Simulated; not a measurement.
# Reflectivity of MgTe

MgTe (space group F4̄3m, No. 216), with a = 6.464 Å. The response was computed with PBE, from independent transitions between the bands, on a mesh of 6 × 6 × 6 k-points, with Gaussian lines of 0.17 eV full width. The curve follows from the dielectric function.

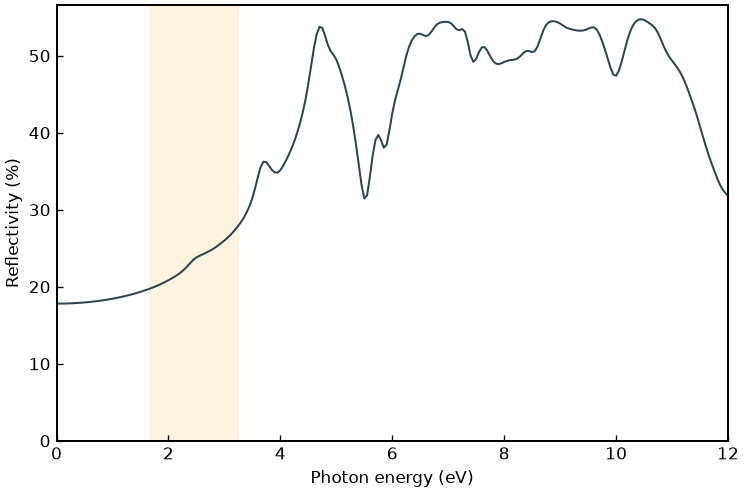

At normal incidence a surface in air reflects 20.8 % of light of 2.0 eV. Visible light is shaded.

Small bumps, above all near the onset, can be left over from the k-mesh. Excitons are missing, so measured absorption is stronger near its onset. Local fields are left out too. PBE as a rule gives too small a gap, while the missing spin–orbit coupling, sizeable for Te, as a rule widens it. MgTe normally takes another structure (P6₃mc).

The run (SCF and optical response, PBE, MgTe, 2 atoms, k-mesh 7×7×7, cutoff 420 eV, dense mesh 6×6×6) took 13 s on 4 threads of AMD EPYC (Zen 3), shared host.
